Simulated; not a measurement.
# Ta: electron bands

A slab with the composition Ta, 14.3 Å thick; a = 5.477 Å and b = 7.385 Å in the plane at 160.7°. These bands were taken from a PBEsol calculation with spin–orbit coupling by the program (a plane-wave cutoff of 420 eV and 20 × 20 × 1 k-points). Zero is the Fermi level.

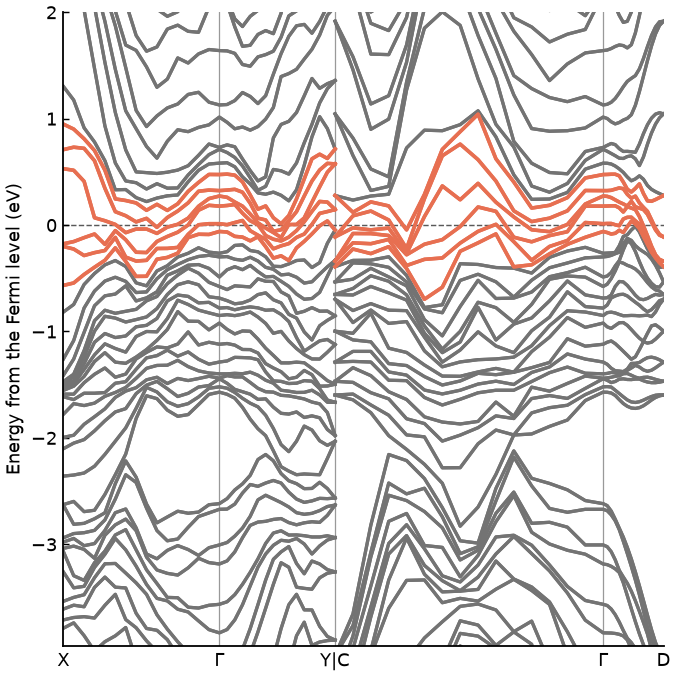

There is no gap: six bands pass through the Fermi level on the path, each holding both spins. The lowest of them runs from −0.70 eV between C and Γ (about 33 % of the way from C) to 0.04 eV between Y and Γ (about 7 % of the way from Y). Another, higher up, runs from −0.38 eV between C and Γ (about 27 % of the way from C) to 0.15 eV at Y.

Cost of the run (SCF and bands, PBEsol, spin-orbit, Ta, 12 atoms, k-mesh 20×20×1, cutoff 420 eV): 17 min of wall time on 8 threads of Arm Neoverse V2, shared host.
